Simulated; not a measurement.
**Run report: Ba2LaTaO6, single-point calculation**

Ba2LaTaO6 (R-3, 10 atoms in the cell), computed with DFT, PBE, plane waves, PAW, Ueff = 3 eV on Ta d, no spin polarisation.

The structure derives from a Materials Project entry. Figures and captions count atoms from 1; the log counts them from 0 in places.

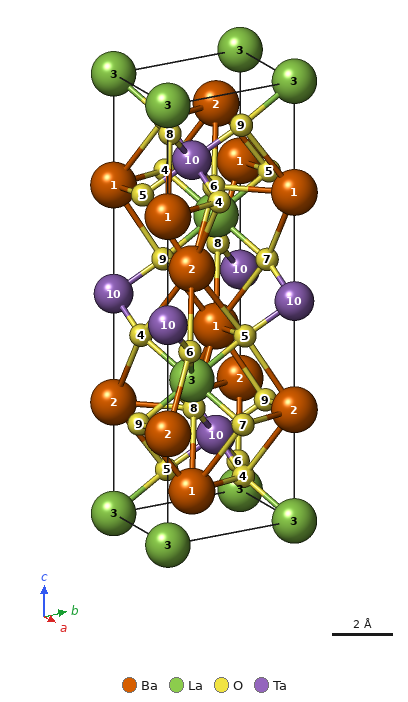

Figure 1. The input geometry (ball-and-stick view of the cell 3 times as large as that of the calculation, set on its symmetry axes, seen slightly off an axis; atoms are numbered from 1 in the order of the input).

**Results in brief**

- outcome: converged
- space group (tolerance 0.01 Å): R-3 (148)
- electrons treated: 80
- free energy: −31502.1761 eV
- Fermi energy: 10.835 eV
- gap on the k-point mesh: 3.76 eV
- pressure: −0.02 GPa
- largest force (length of the vector): 0.006 eV/Å
- hardware: 8 threads of Arm Neoverse V1, 24 GiB of memory available, shared host
- wall time: 5.1 s (CPU time 38 s)
- peak memory: 1.2 GiB

**Remarks**

Settings chosen away from the usual ones: hamiltonian.hubbard set to {"sites": [{"species": "Ta", "l": "d", "u_eff": 3.0}], "double_counting": "amf"}. Spin–orbit coupling is left out, which matters for Ta.

**Input**
```yaml
crystal:
  lattice:
    - [3.0931220402, 1.7858148409, 4.9648814178]
    - [-3.0931220402, 1.7858148409, 4.9648814178]
    - [0.0, -3.5716296867, 4.9648814161]
  atoms:
    - { symbol: Ba, position: [0.7470562048, 0.7470562048, 0.7470562048] }
    - { symbol: Ba, position: [0.2529437952, 0.2529437952, 0.2529437952] }
    - { symbol: La, position: [0.0, 0.0, 0.0] }
    - { symbol: O, position: [0.7217679371, 0.2100519633, 0.3343190423] }
    - { symbol: O, position: [0.2100519633, 0.3343190423, 0.7217679371] }
    - { symbol: O, position: [0.3343190423, 0.7217679371, 0.2100519633] }
    - { symbol: O, position: [0.2782320629, 0.7899480367, 0.6656809577] }
    - { symbol: O, position: [0.6656809577, 0.2782320629, 0.7899480367] }
    - { symbol: O, position: [0.7899480367, 0.6656809577, 0.2782320629] }
    - { symbol: Ta, position: [0.5, 0.5, 0.5] }
basis:
  ecutwfc: 420
kpoints:
  mp_grid: { grid: [6, 6, 6] }
hamiltonian:
  xc: pbe
  hubbard: { sites: [{ species: Ta, l: d, u_eff: 3.0 }], double_counting: amf }
scf:
  occupations: { method: gaussian, width: 0.02 }
output:
  forces: true
  eigenvalues: true
  stress: true
```

Launched with:
```bash
dft run input.yaml --threads 8 --pin off --max-ram 14336MiB --backend cpu --events-out ev --progress --plain --runs-dir out
```

**The program's output**
```
Ba: projections on atomic orbitals take those of the free atom [Kr 4d10] 5s2 5p6 6s2, of charge +0.00 (hamiltonian.pseudopotentials.projection_atoms); the dataset's partial waves leave at most 9.7e-6 of an orbital's norm unspanned inside its sphere
La: projections on atomic orbitals take those of the free atom [Kr 4d10] 4f0 5s2 5p6 5d1 6s2, of charge +0.00 (hamiltonian.pseudopotentials.projection_atoms); the dataset's partial waves leave at most 1.9e-5 of an orbital's norm unspanned inside its sphere
O: projections on atomic orbitals take those of the free atom [He] 2s2 2p4, of charge +0.00 (hamiltonian.pseudopotentials.projection_atoms); the dataset's partial waves leave at most 1.9e-8 of an orbital's norm unspanned inside its sphere
Ta: projections on atomic orbitals take those of the free atom [Kr 4d10 4f14] 5s2 5p6 5d3 6s2, of charge +0.00 (hamiltonian.pseudopotentials.projection_atoms); the dataset's partial waves leave at most 6.0e-5 of an orbital's norm unspanned inside its sphere
Engine: dft, aarch64-unknown-linux-gnu
Pseudopotentials: kind: paw
Pseudopotential: Ba, paw, valence charge 10, recommended cutoff 420 eV (normal), Ba.paw
Pseudopotential: La, paw, valence charge 11, recommended cutoff 420 eV (normal), La.paw
Pseudopotential: O, paw, valence charge 6, recommended cutoff 420 eV (normal), O.paw
Pseudopotential: Ta, paw, valence charge 13, recommended cutoff 420 eV (normal), Ta.paw
Functional definition: PBE
  parameter kappa = 0.804
  parameter beta = 0.06672455060314922
  exchange = pbe_x(kappa = kappa, mu = beta*pi^2/3)
  correlation = pbe_c(beta = beta)
Crystal: 10 atoms, lattice volume = 164.548 Å³
Basis set: ecut = 420 eV, 3221 PW (Γ), exchange–correlation on 90×90×90 points (8 copies of the dense FFT grid, shifted against one another)
Bands: 50, of which v1, the nominal top of the filled ones, is band 40 counted from 1 (39 counted from 0)
Symmetry: 6 space group operations
Space group: R-3 (ITA 148), of the structure as read, at distance tolerance 5.5e-5 Å
k-points: 40 of 216
Non-local potential: Ba, projectors of the file, l = 0: 3, l = 1: 2, l = 2: 2, l = 3: 2
Non-local potential: La, projectors of the file, l = 0: 3, l = 1: 2, l = 2: 2, l = 3: 3
Non-local potential: O, projectors of the file, l = 0: 2, l = 1: 2, l = 2: 1
Non-local potential: Ta, projectors of the file, l = 0: 3, l = 1: 2, l = 2: 2, l = 3: 1
PAW form: soft (Blöchl's): semilocal exchange-correlation on the pseudo side does not see the compensation charge
PAW one-centre angular grid: Ba, 194 points (default); XC on 64 Gauss nodes
PAW one-centre angular grid: La, 590 points (default); XC on 64 Gauss nodes
PAW one-centre angular grid: O, 110 points (default); XC on 64 Gauss nodes
PAW one-centre angular grid: Ta, 590 points (default); XC on 64 Gauss nodes
Initial density: superposition of atomic densities (chi_scale 0.1, normalization cell, long waves of neutral atoms under a Hubbard term (reshape's long-wave potential 0.01 eV rms, cloud 2.81 Å wide))
Initial wavefunctions: pseudopotential atomic-orbital guess
Functional: x = pbe(κ = 0.804, μ = 0.2195149727645171), c = pbe(β = 0.06672455060314922)
SCF iter   1: F=—  HF=-31504.583264 eV  |F-HF|=—  |Δ(HF+E_count)|=         —  Δρ=6.45e-2  dr2=1.33e1  ethr=3.10e-3  ⟨swp⟩=9.7  Hψ=9017  notcnv=0
preconditioner: auto → Resta (q_TF=auto, 2.419 Å⁻¹)  ε∞=5.8  [insulator: Δε(μ)=2.665 eV  Ē_g=10.706 eV  σ=0.020 eV  W_gap=1.00  n_scr=50 (ndim 8)  ℏωp=23.5 eV  f_vac=0.000  D(μ)=0.00/eV (n_scr^D=0)  ε∞_Penn≈5.8]
SCF iter   2: F=—  HF=-31502.372602 eV  |F-HF|=—  |Δ(HF+E_count)|=    2.21e0  Δρ=2.83e-2  dr2=1.82e0  ethr=3.10e-3  ⟨swp⟩=5.0  Hψ=4517  notcnv=0  defer=203
SCF iter   3: F=—  HF=-31502.174732 eV  |F-HF|=—  |Δ(HF+E_count)|=   1.98e-1  Δρ=1.72e-2  dr2=4.01e-1  ethr=2.27e-3  ⟨swp⟩=4.6  Hψ=3281  notcnv=0  defer=210
SCF iter   4: F=—  HF=-31502.156199 eV  |F-HF|=—  |Δ(HF+E_count)|=   1.85e-2  Δρ=5.91e-3  dr2=6.68e-2  ethr=5.01e-4  ⟨swp⟩=3.9  Hψ=3278  notcnv=0  defer=229
SCF iter   5: F=—  HF=-31502.171256 eV  |F-HF|=—  |Δ(HF+E_count)|=   1.51e-2  Δρ=1.62e-3  dr2=4.25e-3  ethr=8.35e-5  ⟨swp⟩=3.2  Hψ=3507  notcnv=0  defer=229
SCF iter   6: F=—  HF=-31502.175629 eV  |F-HF|=—  |Δ(HF+E_count)|=   4.37e-3  Δρ=3.78e-4  dr2=2.58e-4  ethr=5.31e-6  ⟨swp⟩=2.2  Hψ=3490  notcnv=0  defer=226
SCF iter   7: F=—  HF=-31502.175971 eV  |F-HF|=—  |Δ(HF+E_count)|=   3.42e-4  Δρ=7.55e-5  dr2=1.24e-5  ethr=3.22e-7  ⟨swp⟩=2.0  Hψ=2864  notcnv=0  defer=226
SCF iter   8: F=—  HF=-31502.176097 eV  |F-HF|=—  |Δ(HF+E_count)|=   1.25e-4  Δρ=1.68e-5  dr2=4.83e-7  ethr=1.55e-8  ⟨swp⟩=2.0  Hψ=3504  notcnv=0  defer=226
SCF iter   9: F=-31502.176097 eV  HF=-31502.176097 eV  |F-HF|=7.50e-9  |Δ(HF+E_count)|=   3.90e-7  Δρ=2.50e-6  dr2=1.14e-8  ethr=1.25e-10  ⟨swp⟩=17.0  Hψ=13240  notcnv=0
SCF 1 converged in 9 iterations: F = -31502.176097 eV  dr2 = 1.14e-8
  greatest PAW one-centre occupation: 0.999 electrons in one spin orbital (limit 2), on the Ta atom at site 9 (counted from 0), in its partial waves of l = 0
SCF converged after 9 iterations
Free energy (F): -31502.176097 eV
Harris-Foulkes:  -31502.176097 eV  (|F-HF|=7.50e-9)
Internal energy: -31502.176097 eV  (E = F + TS)
E sigma→0 (E₀):  -31502.176097 eV
Fermi energy:    10.835456 eV
--- Per-component energies (eV) ---
  E_band       = -229.897924
  E_kinetic    = 1946.032885
  E_local      = -3922.909682  (includes V_loc(G=0)·N_el)
  E_nonlocal   = 511.519331
  E_hartree    = 1445.793172
  E_xc         = -1141.723180
  E_vxc        = -1194.179485  (∫ρ·V_xc dr)
  E_hubbard    = -0.023362  (on-site DFT+U / exact-exchange correction)
  E_vhub       = -0.046723  (the Hubbard potential's part of the band-sum identity)
  E_paw        = -25212.778140  (= ΣΔE_a)
  E_vpaw       = -461.916371  (= ΣTr[D̂ρ^β])
  E_aug_tail   = 0.014642  (compensation charges beyond the density's cutoff)
  E_ewald      = -5128.101764
  E_smearing   = -0.000000  (= −TS)
  E_closure    = -0.000000  (closes the sum)
  Σ components = -31502.176097   (vs F -31502.176097, Δ=0.00e0)
DFT+U double counting: amf (around mean field; hamiltonian.hubbard.double_counting)
--- Forces (eV/Å), atoms counted from 1 ---
  atom   1  Ba     0.00000000    -0.00000000     0.00002426
  atom   2  Ba    -0.00000000     0.00000000    -0.00002426
  atom   3  La    -0.00000000     0.00000000     0.00000000
  atom   4  O      0.00432509     0.00288306    -0.00376515
  atom   5  O      0.00033425    -0.00518717    -0.00376515
  atom   6  O     -0.00465935     0.00230411    -0.00376515
  atom   7  O     -0.00432509    -0.00288306     0.00376515
  atom   8  O      0.00465935    -0.00230411     0.00376515
  atom   9  O     -0.00033425     0.00518717     0.00376515
  atom  10  Ta     0.00000000     0.00000000    -0.00000000
  max |Σ_I F_I| component: 3.47e-18 eV/Å
--- Stress (GPa, compression-positive) ---
       -0.022615       0.000000      -0.000000
       -0.000000      -0.022615      -0.000000
       -0.000000      -0.000000      -0.014986
  P = ⅓ Tr σ = -0.0201 GPa (-0.201 kbar)
--- Band table (eV; the first three rows and the last of 40) ---
  k-point 0: bands = ["-58.0318", "-24.5761", "-24.5615", "-24.5615", "-20.4758", "-16.3231", "-16.2436", "-7.2728", "-7.2174", "-7.2174", "-7.1040", "-7.0512", "-7.0512", "-3.7167", "-3.6121", "-3.6121", "-1.8488", "-1.7270", "-1.7270", "-1.3989", "-1.3409", "-1.3409", "5.4093", "5.4093", "5.7214", "6.4109", "6.4109", "6.4230", "7.6903", "7.8545", "7.8545", "8.2070", "8.2176", "8.2176", "8.6630", "8.6630", "8.6908", "8.6908", "8.7091", "8.7349", "12.7161", "12.8611", "12.8611", "14.1237", "14.1237", "14.1954", "14.3016", "14.3234", "14.3832", "14.3832"]
  k-point 1: bands = ["-58.0318", "-24.5761", "-24.5616", "-24.5615", "-20.4750", "-16.3181", "-16.2487", "-7.5627", "-7.3662", "-7.2873", "-6.9183", "-6.8790", "-6.8408", "-3.7560", "-3.6638", "-3.6425", "-1.8045", "-1.6934", "-1.6409", "-1.4139", "-1.3608", "-1.3379", "5.5675", "5.5746", "5.8652", "6.2664", "6.4020", "6.4150", "7.5276", "7.6313", "7.7193", "8.0414", "8.0839", "8.2128", "8.4322", "8.4972", "8.5383", "8.7154", "8.7542", "8.8166", "12.8822", "12.9823", "13.0478", "14.2045", "14.3162", "14.3477", "14.4163", "14.4304", "14.4838", "14.5481"]
  k-point 2: bands = ["-58.0318", "-24.5762", "-24.5618", "-24.5616", "-20.4735", "-16.3040", "-16.2628", "-7.8045", "-7.5043", "-7.4162", "-6.6956", "-6.6718", "-6.6277", "-3.8435", "-3.7778", "-3.7067", "-1.7045", "-1.6188", "-1.4872", "-1.4442", "-1.3934", "-1.3159", "5.9643", "6.0016", "6.0674", "6.1954", "6.3996", "6.4357", "6.9796", "7.2581", "7.3561", "7.6434", "7.7494", "8.0305", "8.2536", "8.3250", "8.4335", "8.6690", "8.7106", "8.8546", "13.2128", "13.3222", "13.4215", "14.2257", "14.3979", "14.5403", "14.5492", "14.6115", "14.6231", "14.6545"]
  k-point 39: bands = ["-58.0318", "-24.5766", "-24.5616", "-24.5616", "-20.4728", "-16.2867", "-16.2783", "-7.8146", "-7.5557", "-7.5557", "-6.6241", "-6.6241", "-6.5011", "-3.9372", "-3.7743", "-3.7743", "-1.4975", "-1.4975", "-1.4618", "-1.4618", "-1.4354", "-1.3812", "6.0469", "6.3381", "6.3381", "6.4305", "6.5260", "6.5260", "6.7543", "6.9552", "6.9552", "7.5873", "7.5873", "7.7544", "8.1473", "8.1473", "8.2586", "8.5985", "8.5985", "8.6678", "13.5480", "13.5480", "13.6695", "14.2230", "14.5620", "14.5620", "14.6069", "14.6166", "14.6166", "14.6767"]
Occupation matrices written to [file]
```

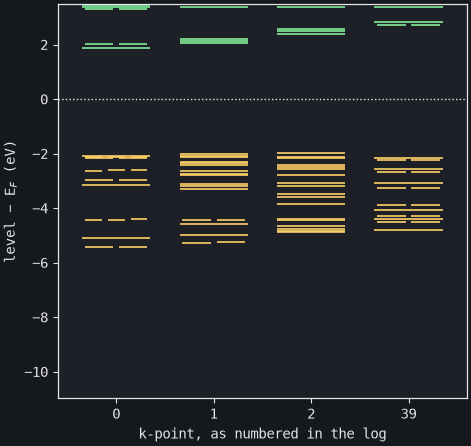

Figure 2. Kohn–Sham levels near the Fermi level (dotted) at the few k-points that the log prints; levels within 0.02 eV of each other stand side by side. Among these points the highest filled and lowest empty levels are 3.86 eV apart; the gap on the full mesh, 3.76 eV, has an edge at a point that isn't printed.
